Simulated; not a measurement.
# CuAgO2 (Pmmm) as a conductor: channels at the Fermi level

Wanted: the ballistic conductance of CuAgO2 (Pmmm) along low-index directions, as a figure of merit for narrow wires.

Method: plane-wave DFT, PBE, PAW files; ballistic transport by layer matching (Landauer), zero bias.

**1. The structure**

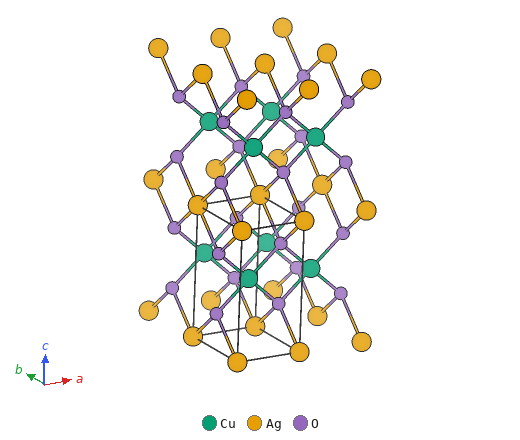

The starting structure, seen slightly off an axis (copper teal, silver orange, oxygen purple). 2×2×2 cells are drawn. Some periodic images of atoms are drawn too.

**2. The bulk crystal**

A single point of the primitive cell comes first: the pressure and the density of states show where the cell and the Fermi level stand, and the states by energy give velocity sums over the whole Fermi surface.

input.yaml

```yaml
crystal:
  lattice:
    - [2.81644281, 0.0, 0.0]
    - [0.0, 3.35389257, 0.0]
    - [0.0, 0.0, 5.40417723]
  atoms:
    - { symbol: Cu, position: [0.5, 0.5, 0.5] }
    - { symbol: Ag, position: [0.0, 0.0, 0.0] }
    - { symbol: O, position: [0.0, 0.5, 0.27084978] }
    - { symbol: O, position: [0.0, 0.5, 0.72915022] }
hamiltonian:
  xc: pbe
scf:
  occupations: { method: fermi_dirac, width: 0.1 }
kpoints:
  mp_grid: { grid: [14, 12, 8] }
output:
  states_by_energy: { minimum_broadening: 0.025 }
  dos: { projected: false, e_range: [-8, 6], de: 0.05 }
  forces: true
  stress: true
```

On the command line:

```bash
> dft run input.yaml --threads 2 --pin off --max-ram 4096MiB --backend cpu --events-out ev --progress --plain --runs-dir out
```

Numbers of over 12 decimals in the logs are rounded to 6 here.

Output:

```text
Engine: dft, aarch64-unknown-linux-gnu
Pseudopotentials: kind: paw
Pseudopotential: Cu, paw, valence charge 19, recommended cutoff 420 eV (normal), Cu.paw
Pseudopotential: Ag, paw, valence charge 19, recommended cutoff 420 eV (normal), Ag.paw
Pseudopotential: O, paw, valence charge 6, recommended cutoff 420 eV (normal), O.paw
Functional definition: PBE
  parameter kappa = 0.804
  parameter beta = 0.066725
  exchange = pbe_x(kappa = kappa, mu = beta*pi^2/3)
  correlation = pbe_c(beta = beta)
Crystal: 4 atoms, lattice volume = 51.048 Å³
Basis set: ecut = 420 eV, 1017 PW (Γ), exchange–correlation on 40×48×80 points (8 copies of the dense FFT grid, shifted against one another)
Bands: 30, of which v1, the nominal top of the filled ones, is band 25 counted from 1 (24 counted from 0)
Symmetry: 8 space group operations
Space group: Pmmm (ITA 47), of the structure as read, at distance tolerance 3.7e-5 Å
k-points: 280 of 1344
Non-local potential: Cu, projectors of the file, l = 0: 3, l = 1: 2, l = 2: 3, l = 3: 1
Non-local potential: Ag, projectors of the file, l = 0: 3, l = 1: 2, l = 2: 2, l = 3: 1
Non-local potential: O, projectors of the file, l = 0: 2, l = 1: 2, l = 2: 1
PAW form: soft (Blöchl's): semilocal exchange-correlation on the pseudo side does not see the compensation charge
PAW one-centre angular grid: Cu, 590 points (default); XC on 64 Gauss nodes
PAW one-centre angular grid: Ag, 590 points (default); XC on 64 Gauss nodes
PAW one-centre angular grid: O, 110 points (default); XC on 64 Gauss nodes
Initial density: superposition of atomic densities (neutral atoms: chi_scale 0, normalization atom), corrected by the library's trained network
Initial wavefunctions: pseudopotential atomic-orbital guess
Functional: x = pbe(κ = 0.804, μ = 0.219515), c = pbe(β = 0.066725)
SCF iter   1: F=—  HF=-15347.113820 eV  |F-HF|=—  |Δ(HF+E_count)|=         —  Δρ=8.98e-3  dr2=5.00e-2  ethr=1.77e-3  ⟨swp⟩=5.2  Hψ=30335  notcnv=0
preconditioner: auto → LDOS  [metal: Δε(μ)=0.011 eV  Ē_g=11.081 eV  σ=0.100 eV  W_gap=0.03  n_scr=16 (ndim 8)  ℏωp=30.3 eV  f_vac=0.082  D(μ)=1.95/eV (n_scr^D=16)  β→1.0]
SCF iter   2: F=—  HF=-15347.109140 eV  |F-HF|=—  |Δ(HF+E_count)|=   4.68e-3  Δρ=2.77e-3  dr2=2.16e-3  ethr=1.00e-4  ⟨swp⟩=2.0  Hψ=13563  notcnv=0
SCF iter   3: F=—  HF=-15347.109634 eV  |F-HF|=—  |Δ(HF+E_count)|=   4.94e-4  Δρ=1.24e-3  dr2=6.97e-4  ethr=4.31e-6  ⟨swp⟩=2.0  Hψ=13958  notcnv=0
SCF iter   4: F=—  HF=-15347.109381 eV  |F-HF|=—  |Δ(HF+E_count)|=   2.53e-4  Δρ=1.16e-3  dr2=5.42e-4  ethr=1.39e-6  ⟨swp⟩=2.0  Hψ=15290  notcnv=0
SCF iter   5: F=—  HF=-15347.109324 eV  |F-HF|=—  |Δ(HF+E_count)|=   5.79e-5  Δρ=1.40e-4  dr2=6.97e-6  ethr=1.08e-6  ⟨swp⟩=1.9  Hψ=9312  notcnv=0
SCF iter   6: F=—  HF=-15347.109266 eV  |F-HF|=—  |Δ(HF+E_count)|=   5.78e-5  Δρ=4.48e-5  dr2=6.47e-7  ethr=1.39e-8  ⟨swp⟩=2.0  Hψ=12303  notcnv=0
SCF iter   7: F=—  HF=-15347.109266 eV  |F-HF|=—  |Δ(HF+E_count)|=   4.77e-8  Δρ=2.12e-5  dr2=1.49e-7  ethr=2.00e-10  ⟨swp⟩=5.0  Hψ=34465  notcnv=0
SCF iter   8: F=—  HF=-15347.109266 eV  |F-HF|=—  |Δ(HF+E_count)|=   1.99e-8  Δρ=1.84e-5  dr2=1.21e-7  ethr=2.00e-10  ⟨swp⟩=3.0  Hψ=23506  notcnv=0
SCF iter   9: F=-15347.109266 eV  HF=-15347.109266 eV  |F-HF|=1.38e-9  |Δ(HF+E_count)|=   1.24e-8  Δρ=2.36e-6  dr2=1.96e-9  ethr=2.00e-10  ⟨swp⟩=3.5  Hψ=23841  notcnv=0
SCF 1 converged in 9 iterations: F = -15347.109266 eV  dr2 = 1.96e-9
  greatest PAW one-centre occupation: 1.000 electrons in one spin orbital (limit 2), on the Ag atom at site 1 (counted from 0), in its partial waves of l = 0
NSCF: frozen V_eff on 8 k-points
SCF converged after 9 iterations
Free energy (F): -15347.109266 eV
Harris-Foulkes:  -15347.109266 eV  (|F-HF|=1.38e-9)
Internal energy: -15347.044013 eV  (E = F + TS)
E sigma→0 (E₀):  -15347.076639 eV
Entropy (-TS):   -0.065253 eV (-16.313 meV/atom)
Fermi energy:    10.898621 eV
--- Per-component energies (eV) ---
  E_band       = -800.046029
  E_kinetic    = 1170.266147
  E_local      = -8278.662028  (includes V_loc(G=0)·N_el)
  E_nonlocal   = 562.317222
  E_hartree    = 3600.658508
  E_xc         = -419.380265
  E_vxc        = -535.261384  (∫ρ·V_xc dr)
  E_paw        = -5873.272388  (= ΣΔE_a)
  E_vpaw       = -920.024298  (= ΣTr[D̂ρ^β])
  E_aug_tail   = 0.005145  (compensation charges beyond the density's cutoff)
  E_ewald      = -6108.976353
  E_smearing   = -0.065253  (= −TS)
  E_closure    = -0.000000  (closes the sum)
  Σ components = -15347.109266   (vs F -15347.109266, Δ=0.00e0)
--- Forces (eV/Å), atoms counted from 1 ---
  atom   1  Cu     0.00000000     0.00000000     0.00000000
  atom   2  Ag     0.00000000     0.00000000     0.00000000
  atom   3  O      0.00000000     0.00000000    -0.18371918
  atom   4  O      0.00000000     0.00000000     0.18371918
  max |Σ_I F_I| component: 2.78e-17 eV/Å
--- Stress (GPa, compression-positive) ---
        6.716462       0.000000       0.000000
        0.000000       3.437987       0.000000
        0.000000       0.000000       4.975387
  P = ⅓ Tr σ = 5.0433 GPa (50.433 kbar)
--- Band table (eV; the first three rows and the last of 280) ---
  k-point 0: bands = [... 21 lower, 8.1798, 8.4510, 8.7938, 11.3308, 11.8796, 11.8936, 16.4799, 17.8951, ... 1 higher]
  k-point 1: bands = [... 21 lower, 8.3098, 8.3698, 8.7534, 11.2334, 11.8429, 12.1164, 16.0495, 18.4602, ... 1 higher]
  k-point 2: bands = [... 21 lower, 8.6077, 8.6482, 8.7288, 10.9636, 11.7501, 12.6476, 15.3613, 19.5316, ... 1 higher]
  k-point 279: bands = [... 21 lower, 8.9777, 9.3331, 9.7946, 9.8342, 10.7889, 15.1214, 15.6755, 20.8329, ... 1 higher]
```

The job ended after 6.4 min (2 threads of Arm Neoverse V1, shared host; peak memory 0.97 GiB).

The column dr2 measures how far the density is from self-consistency, as an energy; F and HF (Harris–Foulkes) agree once it is small.

This run has no spin polarisation, although Cu can carry a moment.

This step gave:

| Quantity | Value |
| --- | --- |
| free energy | -15347.1093 eV |
| energy at zero smearing | -15347.0766 eV |
| Fermi energy | 10.90 eV |
| pressure | 5.043 GPa |

The density of states has structure finer than the step of the table below, so its rows give means over 0.5 eV, whole bins alone (the curve runs from -8 to 4.4 eV). Peaks (eV: height): -5.85: 8.96, -4.80: 5.49, -3.20: 8.85, -2.90: 15.1, -2.35: 8.23, -2.10: 8.03, 4.10: 2.18.

Cut short of the highest computed levels, where the bands run out. Table of density of states by energy, zero at the Fermi level; means over each step:

```tsv
energy (eV)	density of states (states/eV a cell)
-7.5	0.257
-7.0	1.52
-6.5	2.45
-6.0	5.40
-5.5	4.52
-5.0	3.89
-4.5	3.07
-4.0	4.48
-3.5	5.75
-3.0	9.52
-2.5	6.68
-2.0	6.90
-1.5	1.51
-1.0	1.47
-0.5	1.63
0.0	2.01
0.5	2.16
1.0	0.793
1.5	0.0796
2.0	0.156
2.5	0.256
3.0	0.471
3.5	0.890
4.0	1.74
```

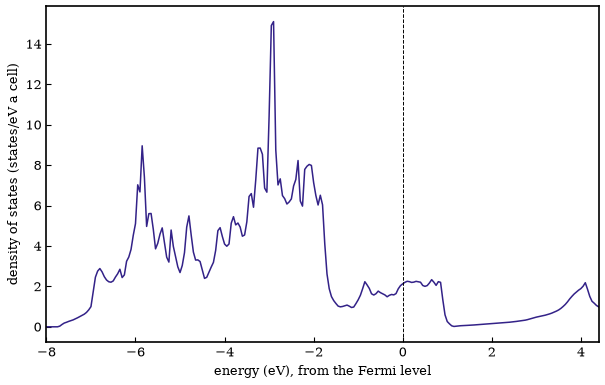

Density of states against energy.

The pressure of 5.0 GPa shows that this functional would expand the cell, by an amount that the stiffness sets; the lattice is kept as given.

**3. Current along the normal of (100)**

System of this step: CuAgO2. Symmetry: Pmmm, No. 47, orthorhombic system. The conventional cell has a = 2.816 Å, b = 3.354 Å, c = 5.404 Å, α = 90.00°, β = 90.00°, γ = 90.00°. Nearest to Ag lie 4 O at 2.23 Å. Nearest to O lie 2 Cu at 1.88 Å and 2 Ag at 2.23 Å. Cu has 4 O at 1.88 Å nearest. built on the (1 0 0) plane. Farther neighbours and most contacts between anions are not listed.

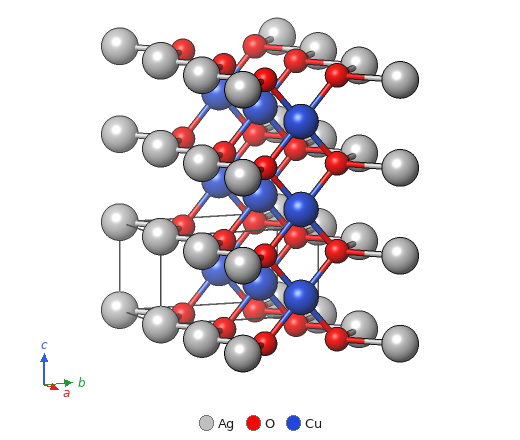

The cell of this step (silver light grey, oxygen red, copper blue). 3×1×3 cells are drawn. Some periodic images of atoms are drawn too.

input.yaml

```yaml
crystal:
  lattice:
    - [3.35389257, 0.0, 0.0]
    - [0.0, 5.40417723, 0.0]
    - [0.0, 0.0, 2.81644281]
  atoms:
    - { symbol: Ag, position: [0.0, 0.0, 0.0] }
    - { symbol: O, position: [0.5, 0.27084978, 0.0] }
    - { symbol: O, position: [0.5, 0.72915022, 0.0] }
    - { symbol: Cu, position: [0.5, 0.5, 0.5] }
hamiltonian:
  xc: pbe
scf:
  occupations: { method: fermi_dirac, width: 0.1 }
kpoints:
  mp_grid: { grid: [12, 8, 14] }
output:
  transmission:
    leads: [[0, 0]]
    kmesh: [24, 16]
    e_range: [-0.27, 0.27]
    de: 0.036
```

Output:

```text
[...]
Crystal: 4 atoms, lattice volume = 51.048 Å³
Basis set: ecut = 420 eV, 1017 PW (Γ)
Bands: 30, of which v1, the nominal top of the filled ones, is band 25 counted from 1 (24 counted from 0)
Symmetry: 8 space group operations
[...]
k-points: 280 of 1344
[...]
SCF iter   1: F=—  HF=-15347.113849 eV  |F-HF|=—  |Δ(HF+E_count)|=         —  Δρ=8.98e-3  dr2=5.01e-2  ethr=1.77e-3  ⟨swp⟩=5.2  Hψ=30541  notcnv=0
[...]
SCF iter   9: F=-15347.109279 eV  HF=-15347.109279 eV  |F-HF|=1.30e-9  |Δ(HF+E_count)|=   1.11e-8  Δρ=2.31e-6  dr2=1.79e-9  ethr=2.00e-10  ⟨swp⟩=2.0  Hψ=16540  notcnv=0
SCF 1 converged in 9 iterations: F = -15347.109279 eV  dr2 = 1.79e-9
[...]
transmission: 48 of 468 steps passed
transmission: 96 of 468 steps passed
[...]
transmission: 468 of 468 steps passed
SCF converged after 9 iterations
Free energy (F): -15347.109279 eV
[...]
Internal energy: -15347.044026 eV  (E = F + TS)
E sigma→0 (E₀):  -15347.076652 eV
Entropy (-TS):   -0.065253 eV (-16.313 meV/atom)
Fermi energy:    10.898623 eV
[...]
--- Band table (eV; the first three rows and the last of 280) ---
  k-point 0: bands = [... 21 lower, 8.1798, 8.4510, 8.7938, 11.3308, 11.8796, 11.8936, 16.4799, 17.8951, ... 1 higher]
  k-point 1: bands = [... 21 lower, 8.2969, 8.4823, 8.8169, 11.3153, 11.7566, 12.0659, 16.6920, 17.8547, ... 1 higher]
  k-point 2: bands = [... 21 lower, 8.5351, 8.5581, 8.8331, 11.2703, 11.4845, 12.4865, 17.2616, 17.7253, ... 1 higher]
  k-point 279: bands = [... 21 lower, 8.9777, 9.3331, 9.7946, 9.8342, 10.7889, 15.1214, 15.6755, 20.8329, ... 1 higher]
--- Transmission ---
  basis      : 161 plane waves across, 4 finite elements along
  points     : 117, standing for a mesh of 24 x 16
  filling    : by the input's occupations and mesh, since the crystals that have channels conduct as metals do. If one of these is a semiconductor, that mesh has misplaced its level
  energies   : 16 from -0.270000 to 0.270000 eV about the Fermi level, 0.036000 eV apart; the leads are filled to 0.000000 eV, and channels, transmission and decay are at 0.018000 eV
  crystal 0  : Ag1O2Cu1, at the sites [0, 0], period 2.8164 Å: whole cells are its period
    offset         : up to 0.0000 Å between an atom of the period and one for which it stands
    filled         : 5.9 meV under the level at which it is neutral
    channels       : 9.843750e-1 a spin
    conductance    : 4.2173e14 S/m² at 300 K; may be off by some 0.0 % by where its bands' edges are placed, 8.1 % from the k-mesh, 0.3 % from the distance to neutral
    slowest decay  : 0.0468 /Å at (0.2083, 0.0625)
```

Elapsed: 5.4 min, on 2 threads; peak memory 0.47 GiB.

Numbers from this step:

- energy at zero smearing: -15347.0767 eV
- cell area: 18.13 Å²
- ballistic conductance of the lead: 4.22e14 S/m²
- estimated errors of the lead's conductance: 0, 8.1, 0.3 % (band edges, k-mesh, distance from neutral)
- lead conductance per cell: 0.9865 G₀

Per spin. Open channels, zone mean, lead against energy, zero at the Fermi level:

```tsv
energy (eV)	open channels, zone mean, lead
-0.270	0.760
-0.234	0.828
-0.198	0.792
-0.162	0.805
-0.126	0.862
-0.090	0.969
-0.054	0.990
-0.018	0.979
0.018	0.984
0.054	0.969
0.090	1.11
0.126	1.11
0.162	1.09
0.198	1.10
0.234	1.12
0.270	1.14
```

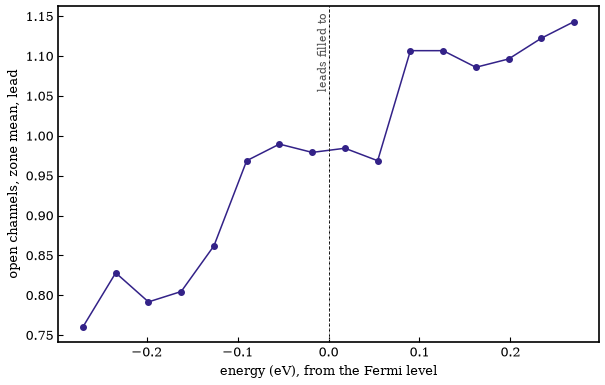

Open channels, zone mean, lead, plotted against energy.

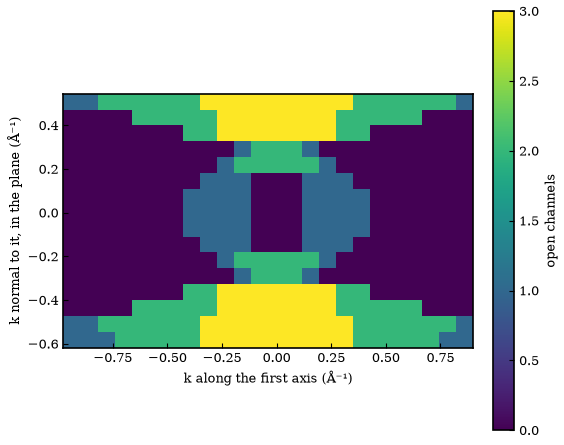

Open channels over k1 and k2. At -0.0180 eV from the Fermi level (the log's summary may quote the solved energy on the other side of it).

K parallel (0, 0); listed up to 1.5 Å⁻¹. Table of Im kz of the slowest decaying states by energy, zero at the Fermi level:

```tsv
energy (eV)	decay 1 (Å⁻¹)	decay 2 (Å⁻¹)	decay 3 (Å⁻¹)	decay 4 (Å⁻¹)
-0.270	0.329	0.345	0.374	0.601
-0.234	0.327	0.338	0.378	0.577
-0.198	0.324	0.331	0.382	0.551
-0.162	0.321	0.322	0.386	0.522
-0.126	0.313	0.319	0.389	0.489
-0.090	0.303	0.316	0.393	0.453
-0.054	0.293	0.313	0.396	0.410
-0.018	0.280	0.309	0.360	0.400
0.018	0.267	0.298	0.306	0.403
0.054	0.211	0.252	0.302	0.406
0.090	0.234	0.299	0.409	0.697
0.126	0.214	0.295	0.412	0.703
0.162	0.190	0.290	0.415	0.710
0.198	0.159	0.286	0.418	0.716
0.234	0.115	0.281	0.421	0.722
0.270	0.0109	0.277	0.424	0.728
```

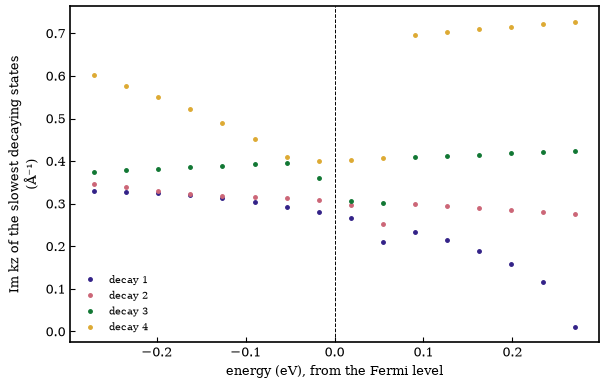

Im kz of the slowest decaying states, plotted against energy.

The program's largest error estimate for it is 8.1 %, from the k-mesh.

By hand: G/A = G0 N/A = 7.748×10⁻⁵ S × 0.9865 / 18.13×10⁻²⁰ m² = 0.422×10¹⁵ S/m², with N the thermal mean of the channels per spin.

**4. Current along the normal of (010)**

The cell is set up so that its first two vectors span the (010) plane. A perfect crystal passes every channel, so the count of right-moving states at the Fermi level is the result.

This run holds the same structure in another cell (a 3.354 → 5.404 Å, b 5.404 → 2.816 Å, c 2.816 → 3.354 Å).

input.yaml

```yaml
crystal:
  lattice:
    - [5.40417723, 0.0, 0.0]
    - [0.0, 2.81644281, 0.0]
    - [0.0, 0.0, 3.35389257]
  atoms:
    - { symbol: Ag, position: [0.0, 0.0, 0.0] }
    - { symbol: O, position: [0.27084978, 0.0, 0.5] }
    - { symbol: O, position: [0.72915022, 0.0, 0.5] }
    - { symbol: Cu, position: [0.5, 0.5, 0.5] }
hamiltonian:
  xc: pbe
scf:
  occupations: { method: fermi_dirac, width: 0.1 }
kpoints:
  mp_grid: { grid: [8, 14, 12] }
output:
  transmission:
    leads: [[0, 0]]
    kmesh: [16, 30]
    e_range: [-0.27, 0.27]
    de: 0.036
```

Output:

```text
[...]
Crystal: 4 atoms, lattice volume = 51.048 Å³
Basis set: ecut = 420 eV, 1017 PW (Γ)
Bands: 30, of which v1, the nominal top of the filled ones, is band 25 counted from 1 (24 counted from 0)
Symmetry: 8 space group operations
[...]
k-points: 280 of 1344
[...]
SCF iter   1: F=—  HF=-15347.113843 eV  |F-HF|=—  |Δ(HF+E_count)|=         —  Δρ=8.98e-3  dr2=5.01e-2  ethr=1.77e-3  ⟨swp⟩=5.2  Hψ=30531  notcnv=0
[...]
SCF iter   9: F=-15347.109279 eV  HF=-15347.109279 eV  |F-HF|=1.30e-9  |Δ(HF+E_count)|=   1.11e-8  Δρ=2.32e-6  dr2=1.80e-9  ethr=2.00e-10  ⟨swp⟩=2.0  Hψ=16540  notcnv=0
SCF 1 converged in 9 iterations: F = -15347.109279 eV  dr2 = 1.80e-9
[...]
transmission: 75 of 720 steps passed
transmission: 145 of 720 steps passed
[...]
transmission: 720 of 720 steps passed
SCF converged after 9 iterations
Free energy (F): -15347.109279 eV
[...]
Internal energy: -15347.044026 eV  (E = F + TS)
E sigma→0 (E₀):  -15347.076652 eV
Entropy (-TS):   -0.065253 eV (-16.313 meV/atom)
Fermi energy:    10.898623 eV
[...]
--- Band table (eV; the first three rows and the last of 280) ---
  k-point 0: bands = [... 21 lower, 8.1798, 8.4510, 8.7938, 11.3308, 11.8796, 11.8936, 16.4799, 17.8951, ... 1 higher]
  k-point 1: bands = [... 21 lower, 8.2820, 8.5777, 8.8081, 11.2460, 11.8708, 12.0993, 16.6742, 17.6853, ... 1 higher]
  k-point 2: bands = [... 21 lower, 8.4957, 8.7928, 8.8332, 11.0525, 11.8459, 12.6450, 17.1195, 17.1951, ... 1 higher]
  k-point 279: bands = [... 21 lower, 8.9777, 9.3331, 9.7946, 9.8342, 10.7889, 15.1214, 15.6755, 20.8329, ... 1 higher]
--- Transmission ---
  basis      : 131 plane waves across, 5 finite elements along
  points     : 144, standing for a mesh of 16 x 30
[...]
crystal 0  : Ag1O2Cu1, at the sites [0, 0], period 3.3539 Å: whole cells are its period
[...]
filled         : 5.2 meV under the level at which it is neutral
    channels       : 8.625000e-1 a spin
[...]
slowest decay  : 0.0220 /Å at (0.3125, 0.3333)
```

Elapsed: 5.4 min, on 2 threads; peak memory 0.52 GiB.

Numbers from this step:

```
cell area                                  : 15.22 Å²
ballistic conductance of the lead          : 4.39e14 S/m²
estimated errors of the lead's conductance : 0, 6.8, 0.1 % (band edges, k-mesh, distance from neutral)
lead conductance per cell                  : 0.8625 G₀
```

Per spin. Open channels, zone mean, lead against energy, zero at the Fermi level:

```tsv
energy (eV)	open channels, zone mean, lead
-0.270	0.833
-0.234	0.879
-0.198	0.896
-0.162	0.902
-0.126	0.919
-0.090	0.904
-0.054	0.842
-0.018	0.883
0.018	0.863
0.054	0.867
0.090	0.815
0.126	0.756
0.162	0.694
0.198	0.673
0.234	0.610
0.270	0.585
```

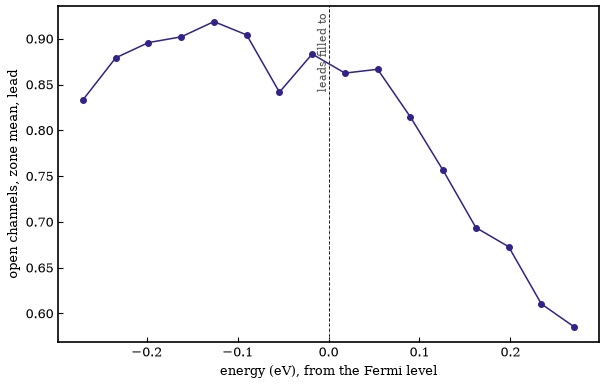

Open channels, zone mean, lead against energy.

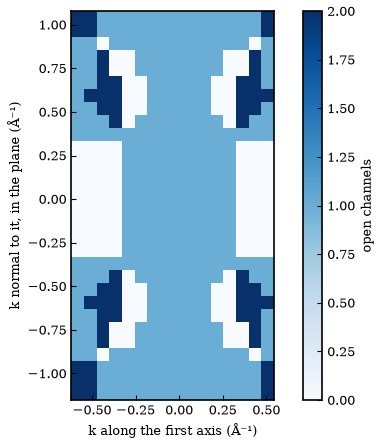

Open channels over k1 and k2. At -0.0180 eV from the Fermi level (the log's summary may quote the solved energy on the other side of it).

K parallel (0, 0); listed up to 1.5 Å⁻¹. Im kz of the slowest decaying states against energy, zero at the Fermi level:

```tsv
energy (eV)	decay 1 (Å⁻¹)	decay 2 (Å⁻¹)	decay 3 (Å⁻¹)	decay 4 (Å⁻¹)
-0.270	0.291	0.342	0.561	0.797
-0.234	0.254	0.338	0.560	0.799
-0.198	0.180	0.334	0.559	0.801
-0.162	0.313	0.330	0.558	0.803
-0.126	0.326	0.370	0.557	0.805
-0.090	0.321	0.406	0.556	0.807
-0.054	0.317	0.434	0.556	0.808
-0.018	0.313	0.456	0.554	0.810
0.018	0.308	0.476	0.553	0.812
0.054	0.303	0.493	0.552	0.814
0.090	0.298	0.509	0.551	0.816
0.126	0.293	0.523	0.550	0.817
0.162	0.288	0.536	0.549	0.819
0.198	0.282	0.548	0.548	0.821
0.234	0.277	0.546	0.559	0.822
0.270	0.271	0.545	0.570	0.824
```

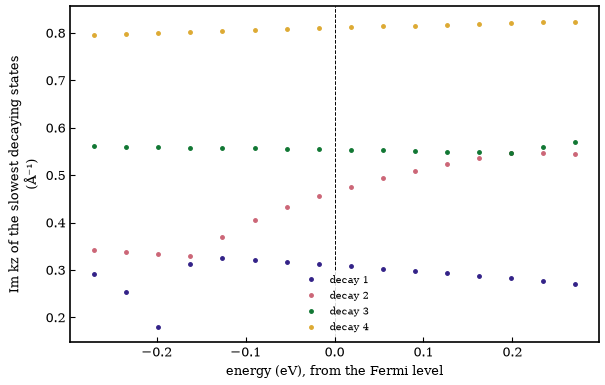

Im kz of the slowest decaying states, plotted against energy.

The ballistic conductance of the lead is 4.4e14 S/m², 4.1 % over the 4.2e14 S/m² of the last finished run, within the error estimates, leads' steps apart, of 8.1 and 6.8 %.

(Continued in part 2 of 2.)

[Logs are printed without paths, hosts, clocks, repeated set-up lines and the standing remarks that a program may print on its own settings, such as how far it seeks lower states.]

[Hosts, paths, dates, database ids (printed as entryN), source tags and the programs' standing remarks are cut or masked in the printed files.]
